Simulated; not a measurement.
# Counting the atoms in a cell of LaTe

LaTe in the cubic space group Fm3̄m, with a = 6.346 Å. The picture shows the structure after relaxing cell and atoms with LDA.

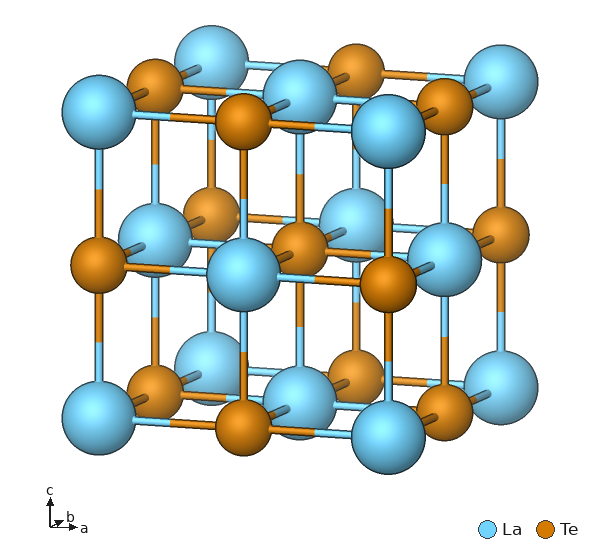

An atom on a face belongs half to this cell, one on an edge a quarter and one at a corner an eighth, since the neighbouring cells share it. That gives:

| element | place | drawn | share of each | atoms |
| --- | --- | --- | --- | --- |
| La | at a corner | 8 | 1/8 | 1 |
| La | on a face | 6 | 1/2 | 3 |
| Te | on an edge | 12 | 1/4 | 3 |
| Te | inside | 1 | 1 | 1 |

So the cell holds 4 La and 4 Te, which is four formula units of LaTe.

Its volume is 255.53 Å³ and the atoms in it weigh 1066.02 u, so the density is 1066.02 × 1.6605 / 255.53 = 6.93 g/cm³.

The structure is taken as given: this run doesn't tell whether it is the form that the compound takes at room conditions.

Run time: 5.6 s on 1 thread of AMD EPYC 9R45 (Zen 5), shared host (cell relaxation, LDA, LaTe, 2 atoms, k-mesh 10×10×10, cutoff 420 eV).
